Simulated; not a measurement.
# Ti_i (4-fold void) (+3) in a 96-atom cell of TiO2 (Pbcn), part 2 of 2

One charge state (+3) of a self-interstitial in TiO2 (Pbcn), run in a cell of 96 host atoms with 1 Ti put in.

Plane-wave PAW DFT, r2SCAN; relaxation and single points of a defect supercell at fixed charge in a uniform background.

So far: The starting structure; Relaxing the atoms, r2SCAN.

## (2) Relaxing the atoms, r2SCAN (continued)

Level of this step: plane-wave PAW DFT, r2SCAN; relaxation of all atoms of a defect supercell at fixed charge in a uniform background; PAW set soft_1.

Step by step:

```
step  energy less that of the first step (eV)  largest force component (eV/Å)
   1                                   0.0000                         25.6567
   2                                 -10.5789                          9.7611
   3                                 -13.0834                          2.3088
   4                                 -13.5303                          0.4483
   5                                 -13.5949                          0.1940
   6                                 -13.6024                          0.0613
   7                                 -13.6035                          0.0392
   8                                 -13.6038                          0.0139
```

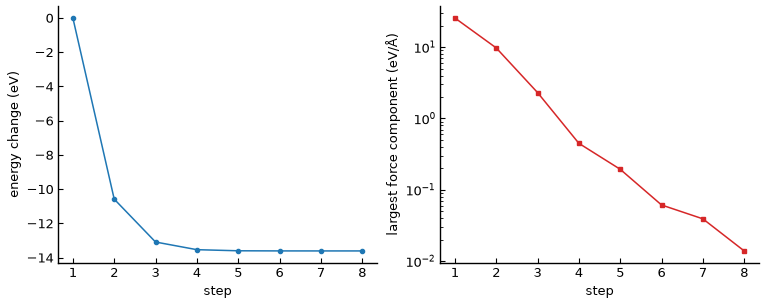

Energy and largest force along the relaxation.

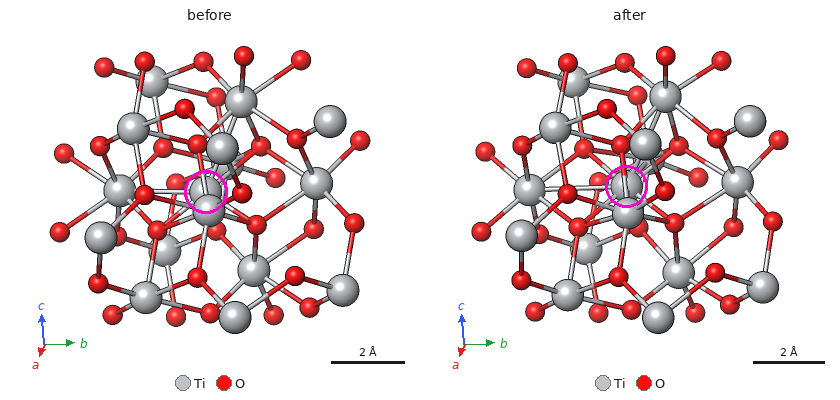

Before and after: the atoms that start within 5 Å of the centre. Ti97, which moves most, is ringed if it is among them.

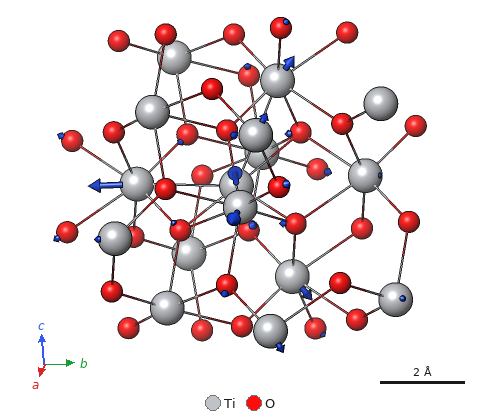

Displacements in the relaxation from the typed sites near the centre, exaggerated, the mean shift taken out; the longest in the cell stands for 0.57 Å.

The atoms that moved most (Å, from the sites as typed, ahead of the random displacement, the mean shift of all atoms taken out):

```
atom      dx      dy      dz  length
Ti97  -0.562  -0.082  -0.033   0.569
Ti25   0.006  -0.371  -0.001   0.371
Ti52   0.320  -0.031  -0.029   0.322
 Ti4  -0.308  -0.030   0.029   0.311
Ti15  -0.004   0.108   0.145   0.181
 Ti3   0.014   0.108  -0.143   0.180
Ti51   0.031   0.058  -0.099   0.119
Ti63  -0.021   0.056   0.100   0.117
```

The largest force component ends at 0.0139 eV/Å, within the tolerance of 0.02 eV/Å. The energy fell by 13.60 eV, counted from the randomly displaced start.

Neighbours of Ti97 at the end:

```
atom  distance (Å)
 O30         1.935
 O31         1.936
 O12         1.948
  O9         1.949
 O23         1.964
 O10         1.964
 Ti4         2.608
Ti52         2.610
```

## (3) Single point

Defect states can disperse in a cell of this size, so the energy is taken again at a 2×2×2 shifted mesh, on the relaxed structure. This run also reports how far each state near the gap is spread, and the spin density at the nuclei.

The sampling is now a 2×2×2 shifted mesh.

qp3_M1.point/input.yaml reads:

```yaml
crystal:
  checkpoint: "../qp3_M1.relax.run"
  host: checkpoint
total_charge: 3
basis:
  ecutwfc: 500
  xc_grid: 2
hamiltonian:
  xc: r2scan
  pseudopotentials: { kind: paw, paw: { folder: soft_1 } }
kpoints:
  mp_grid: { grid: [2, 2, 2], shift: [0.5, 0.5, 0.5] }
magnetization:
  spin_polarized: true
  initial_magnetization: 1
  spin_locking: { lock_magnetization: hard }
scf:
  occupations: { method: fermi_dirac, width: 0.01 }
  max_iter: 60
output:
  forces: true
  eigenvalues: true
  charged_corrections:
    epsilon: [8.12, 6.56, 7.66]
    static_epsilon: [96.87, 32.6, 88.33]
    defect_position: [0.312369, 0.062218, 0.378465]
  eigenstates: { localisation: true }
  populations: true
  efg: {}
  band_densities: [{ bands: [v1, v1] }, { bands: [c1, c1] }]
  write_density: true
  write_potential: true
  volumetric_format: npy
checkpoint:
  read: "../qp3_M1.relax.run"
  write: "../qp3_M1.point.run"
  compress: false
  write_wavefunctions: false
  write_every: 100000
```

The run is started by

```
$ dft run input.yaml --threads 5 --pin off --max-ram 37683MiB --backend cuda --events-out ev --progress --plain --runs-dir out
```

Numbers of over 12 decimals in the logs are rounded to 6 here.

The program printed:

```text
[...]
crystal.checkpoint: the structure is that of <dir>, a `relax` run, at its step 8: its result, under r2scan at a charge of 3 e; 97 atoms read, 0 with a starting moment; crystal.structure_sha256 for this input is
[...]
concurrent solve slots: 4 of 5 are kept, ahead of what memory takes: no pass of the eigensolver takes more rounds on 4
[...]
GPU FFT provider: cuFFT
GPU libraries: cuBLAS 13.8.2, cuFFT 12.4.0, cuSOLVER 12.3.4
Crystal: 97 atoms, lattice volume = 981.528 Å³
Basis set: ecut = 500 eV, 24899 PW (Γ), exchange–correlation on 144×162×144 points (8 copies of the dense FFT grid, shifted against one another)
Bands: 486, of which v1, the nominal top of the filled ones, is band 389 counted from 1 (388 counted from 0)
Symmetry: 1 space group operations
[...]
k-points: 4 of 8 (time reversal used)
[...]
Stability of the state it starts from, as read at its close in the collinear treatment: not read, because the mixer in use, unlike msr1, does not test its closes by its own steps (another_mixer); its run was given moments
Starting moments: Σ|m| = 1 μB on 97 of 97 sites; this step starts from the density that it was given
[...]
GPU buffer pool allocated for 419904 grid points (all kernels)
[...]
SCF iter   8: F=-119222.606553 eV  HF=-119222.606553 eV  |F-HF|=1.09e-8  |Δ(HF+E_count)|=   1.76e-8  Δρ=1.38e-6 (↑1.37e-6 ↓1.38e-6)  dr2=4.37e-8  dr2_τ=6.53e-10  dr2_m=2.81e-10  M=1.000 μB ∫|m|=1.128 μB  ethr=1.29e-11  ⟨swp⟩=7.5  Hψ=18621  notcnv=0
SCF 1 converged in 8 iterations: F = -119222.606553 eV  dr2 = 4.37e-8
[...]
this state was not tested for a lower state beside it, because the mixer in use, unlike msr1, does not test its closes by its own steps (another_mixer; see scf.mixing.algorithm and scf.lower_state_search)
SCF converged after 8 iterations
Magnetization: 1.0000 μB (389.0000 up, 388.0000 down)
Absolute magnetization: 1.1316 μB (∫|ρ↑−ρ↓|, with the PAW one-centre terms)
[...]
Per-site moments (μB) at R_I (Å): [(0.0068813, 0.759849), (0.00241794, 0.768975), (0.023659, 0.768685), [... 94 left out ...]
Free energy (F): -119222.606553 eV
[...]
Internal energy: -119222.606553 eV  (E = F + TS)
E sigma→0 (E₀):  -119222.606553 eV
Fermi energy:    11.505023 (↑ 11.563670, ↓ 10.220046) eV
[...]
--- Forces (eV/Å), atoms counted from 1 ---
  atom   1  Ti    -0.00775931    -0.00867255    -0.00888476
  atom   2  Ti     0.00502614    -0.00651469     0.00817232
  [... 6 atoms left out ...]
  atom   9  O      0.00641400    -0.00179360    -0.00910751
  atom  10  O      0.00337550     0.00062608    -0.00252200
  [... 1 atom left out ...]
  atom  12  O      0.00085815     0.00111528     0.00260983
  [... 2 atoms left out ...]
  atom  15  Ti     0.00682602     0.00616453    -0.00155516
  [... 7 atoms left out ...]
  atom  23  O     -0.00514848    -0.00007717     0.00958702
  [... 1 atom left out ...]
  atom  25  Ti    -0.00308694     0.01371509    -0.00041391
  [... 4 atoms left out ...]
  atom  30  O     -0.01450778    -0.00082656     0.01296430
  atom  31  O      0.00981014    -0.01037390    -0.00830344
  [... 20 atoms left out ...]
  atom  52  Ti    -0.02395174     0.02388681     0.00523323
  [... 44 atoms left out ...]
  atom  97  Ti     0.01213747    -0.01509482    -0.00488255
  max |Σ_I F_I| component: 3.64e-3 eV/Å
--- PAW observables at the nuclei: V_zz in 10²¹ V/m², potentials from the cell's mean, atoms counted from 1 ---
  [... 16 lines on atoms farther from the defect left out ...]
  atom   9  O  V_zz =    +2.662649   η = 0.7050   by run symmetry: allowed
            electrostatic potential = -625.090997 V   contact ρ = 2155.810566 e/Å³   contact ρ_s (e/Å³): all electrons +0.000009, valence +0.004209
  atom  10  O  V_zz =    -3.493807   η = 0.2995   by run symmetry: allowed
[...]
atom  12  O  V_zz =    +2.663695   η = 0.7123   by run symmetry: allowed
[...]
atom  15  Ti V_zz =    +1.925079   η = 0.6060   by run symmetry: allowed
[...]
atom  23  O  V_zz =    -3.500164   η = 0.3057   by run symmetry: allowed
[...]
atom  25  Ti V_zz =    -2.098800   η = 0.3545   by run symmetry: allowed
[...]
atom  30  O  V_zz =    -3.922468   η = 0.5500   by run symmetry: allowed
[...]
atom  31  O  V_zz =    -3.928596   η = 0.5464   by run symmetry: allowed
[...]
atom  52  Ti V_zz =    -3.164610   η = 0.7458   by run symmetry: allowed
[...]
atom  97  Ti V_zz =    -3.923433   η = 0.4689   by run symmetry: allowed
[...]
F Makov-Payne    = n/a  (the rows are of the electrons' constant alone; dft place-levels tells what screens the charge)
[...]
--- Band table (eV; the first three rows and the last of 8) ---
[...]
[... further k-points left out ...]
--- Löwdin populations: 97 sites ---
  site symbol       q [e]    m [muB]
     0     Ti     10.4878     0.0112
     1     Ti     10.4768     0.0039
  [... 6 atoms left out ...]
     8      O      6.7443     0.0026
     9      O      6.7480     0.0064
  [... 1 atom left out ...]
    11      O      6.7439     0.0025
  [... 2 atoms left out ...]
    14     Ti     10.5077     0.0395
  [... 7 atoms left out ...]
    22      O      6.7482     0.0064
  [... 1 atom left out ...]
    24     Ti     10.5556     0.1143
  [... 4 atoms left out ...]
    29      O      6.7402     0.0002
    30      O      6.7405     0.0002
  [... 20 atoms left out ...]
    51     Ti     10.5519     0.1117
  [... 44 atoms left out ...]
    96     Ti     10.7456     0.3637
  spilling = 0.003160 (of n_electrons = 777.000000)
--- Band densities, each state counted as filled ---
  window                                       electrons  max residual (eV)  cut levels
  bands: [v1, v1]                    1.000000 + 1.000000             8.9e-5           0
  bands: [c1, c1]                    1.000000 + 1.000000             7.2e-5           0
```

Run time: 30 s. Hardware: 1 × NVIDIA H100 80GB HBM3 with 5 threads of AMD EPYC 7R13 (Zen 3), shared host; peak memory 3.6 GiB.

In the SCF lines HF is the Harris–Foulkes energy and dr2 the Hartree energy of the density residual, in eV; the loop may stop once dr2 is under the threshold and the program's other checks hold. Hψ counts applications of the Hamiltonian.

Under r2SCAN at a 2×2×2 shifted mesh the largest force component on this structure is 0.04 eV/Å.

States next to the filling edge at the first k-point, on the run's own zero (eigenstates.tsv). The participation number counts the atoms that a state is spread over, of 97; bands count from 0.

```
spin  band  energy (eV)  occupation  participation  largest share on  share
down   382        8.564        1.00           42.7               O53   0.06
down   383        8.578        1.00           42.7               O45   0.06
down   384        8.590        1.00           47.9                O6   0.04
down   385        8.630        1.00           40.5               O84   0.05
down   386        8.657        1.00           32.9                O6   0.06
down   387        8.713        1.00           49.6               O83   0.04
down   388       11.722        0.00           19.6              Ti97   0.14
down   389       11.964        0.00           22.5              Ti25   0.11
down   390       11.982        0.00           33.3              Ti25   0.08
down   391       12.039        0.00           33.8              Ti85   0.07
down   392       12.058        0.00           34.6              Ti86   0.06
  up   383        8.576        1.00           42.5               O45   0.06
  up   384        8.589        1.00           47.4               O44   0.04
  up   385        8.630        1.00           40.5               O84   0.05
  up   386        8.656        1.00           32.8                O6   0.06
  up   387        8.712        1.00           49.5               O83   0.04
  up   388       11.272        1.00           10.2              Ti97   0.27
  up   389       11.840        0.00           15.7              Ti25   0.16
  up   390       11.959        0.00           30.4              Ti25   0.10
  up   391       12.016        0.00           33.9              Ti85   0.08
  up   392       12.033        0.00           34.4              Ti73   0.08
  up   393       12.052        0.00           35.0              Ti62   0.06
```

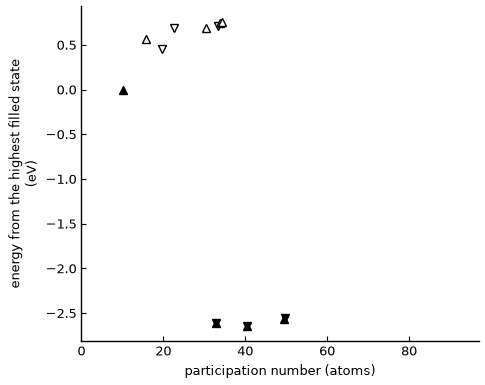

States next to the filling edge at the first k-point: energy against spread. Filled marks are occupied, open marks empty; triangles up and down are the spins.

Under r2SCAN at the first k-point of a 2×2×2 shifted mesh, the highest filled state is spin up, spread over 10 of 97 atoms, and the lowest empty one, 0.45 eV above it, is spin down, spread over 20 of 97 atoms.

Valence electrons by atom (Löwdin), nearest atoms first, with the excess over far atoms of the same element, which can also hold differences between inequivalent host sites (the log counts sites from 0):

```
atom  distance from the centre (Å)  electrons  excess
Ti97                          0.57     10.746   0.267
 O23                          1.65      6.748   0.062
  O9                          1.66      6.744   0.058
 O31                          1.73      6.740   0.055
Ti52                          2.04     10.552   0.073
 O12                          2.23      6.744   0.058
 O30                          2.36      6.740   0.054
 O10                          2.37      6.748   0.062
```

The largest moments in the atoms' spheres: Ti97 0.24, Ti25 0.07, Ti4 0.07, Ti52 0.07, Ti15 0.02, Ti3 0.02 μB.

Contact couplings A = (2/3) μ0 ge μB gN μN ρs / (2S h), for each element's most abundant magnetic isotope:

```
atom  isotope  distance from the centre (Å)  contact spin density (e/Å³)  A (MHz)
Ti97     47Ti                          0.57                       -0.316     11.8
Ti25     47Ti                          2.90                       -0.141      5.3
 Ti4     47Ti                          3.16                       -0.116      4.3
Ti52     47Ti                          2.04                       -0.116      4.3
 O79      17O                          4.20                       0.0452     -4.1
 O78      17O                          3.17                       0.0448     -4.0
 O31      17O                          1.73                      -0.0207      1.9
 O30      17O                          2.36                      -0.0205      1.8
Ti38     47Ti                          4.08                      -0.0456      1.7
Ti74     47Ti                          3.46                      -0.0456      1.7
```

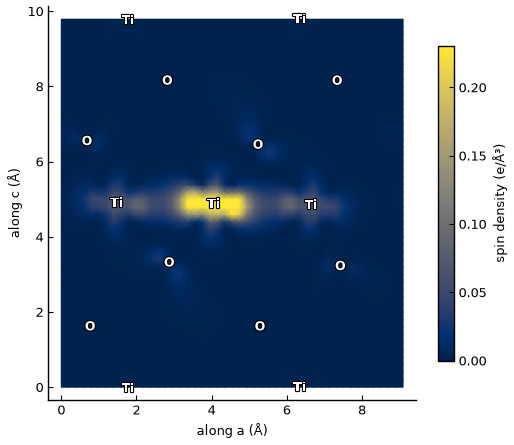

Spin density in the ac plane at fractional y = 0.062, through the centre, with atoms of Ti and O within 0.45 Å of it.

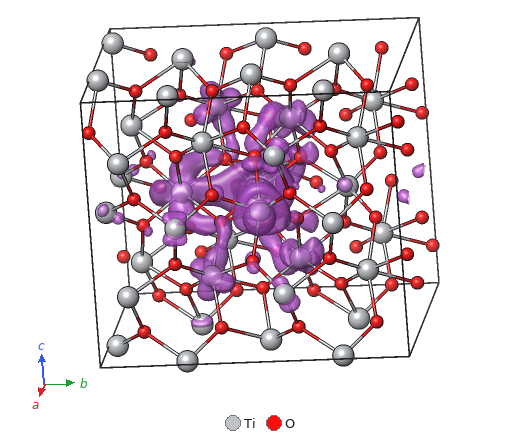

Surface of spin density = 0.0062 e/Å³, which holds about 70 % of the integral of its size. Bonds to atoms that aren't drawn are left out.

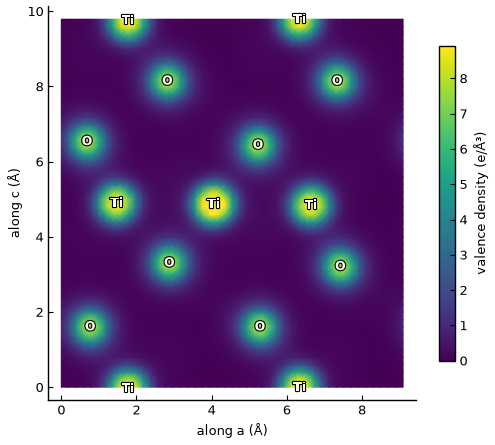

Valence density in the ac plane at fractional y = 0.062, through the centre, with atoms of Ti and O within 0.45 Å of it. It is the smooth field of the valence electrons, not physical close to the nuclei.

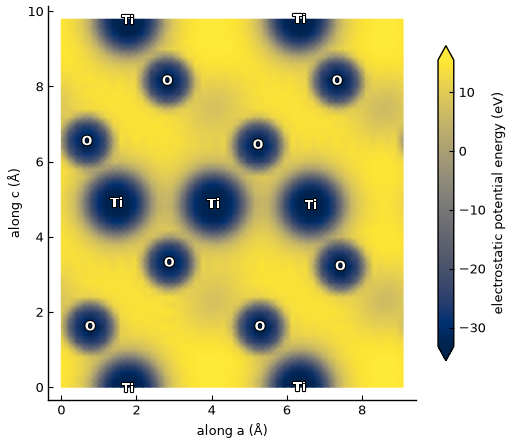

Electrostatic potential energy in the ac plane at fractional y = 0.062, through the centre, with atoms of Ti and O within 0.45 Å of it. With pseudopotentials it is smooth inside the atoms' cores, unlike the true potential.

From the caveats of place-levels on the r2SCAN run of this state at a 2×2×2 shifted mesh, each cut to its opening words:

- charge +3 (1 μB): it parts from the run at its places by a charge that spreads by about 3.8 Å along one vector (1.9 Å or more is wide), by its potential at epsilon [8.12, 6.56, [...]
- charge +3 (1 μB): its displacements don't fall off away from the defect: farther atoms stand 0.019 Å off the host's places
- charge +3 (1 μB): flagged: stability check not made

## (4) Results

```
charge                                                                 : +3
total moment                                                           : 1.00 μB, locked in the input
energy gained in the first finished relaxation of this state as set up : 13.60 eV, from the start as set up
largest displacement from the places given at the start                : 0.57 Å
neighbours of Ti97                                                     : O 1.93, O 1.94, O 1.95, O 1.95, O 1.96, O 1.96 Å
correction by place-levels, image charge and alignment (r2SCAN)        : 0.89 eV
highest filled state at the first k-point                              : spin up, spread over 10 of 97 atoms
lowest empty state at the first k-point                                : 0.45 eV above it, spin down, spread over 20 of 97 atoms
largest moment in an atom's sphere                                     : 0.24 μB on Ti97
largest contact hyperfine coupling                                     : 11.8 MHz (47Ti, Ti97)
```

What this shows: At charge +3 the cell relaxes by 13.60 eV from its start (a figure that depends in part on that start) in its first finished relaxation; after the last one (r2SCAN) atoms stand up to 0.57 Å from the places given at the start; at the first k-point the highest filled state is spread over 10 of 97 atoms and the lowest empty one lies 0.45 eV above it. place-levels (r2SCAN) holds charge +3 at 1 μB, and puts (+4/+3) at 2.62 eV and (+3/+2) at 2.70 eV above the valence top, with a gap of 3.05 eV. The energy fell by 13.604 eV from the randomly displaced start; against the sites as typed, Ti97 ends farthest off, by 0.57 Å, once the mean shift is taken out. Against a neutral run at the same places, place-levels reads the difference in charge as wide (3.75 Å where it is widest against the cell, wide from 1.91 Å); the carrier so read can be that of either run. Limits: r2SCAN makes the gap too small and tends to spread out bound carriers.

[Logs are printed without paths, hosts, clocks, repeated set-up lines and the standing remarks that a program may print on its own settings, such as how far it seeks lower states.]

[Hosts, paths, dates, database ids (printed as entryN), source tags and the programs' standing remarks are cut or masked in the printed files.]

[A defect's name tells the site on which it was built; relaxed atoms can leave that site.]

[For some hosts the program warned that the k-mesh of the response run may be too coarse for force constants and the static dielectric constant; such warnings are not shown here.]
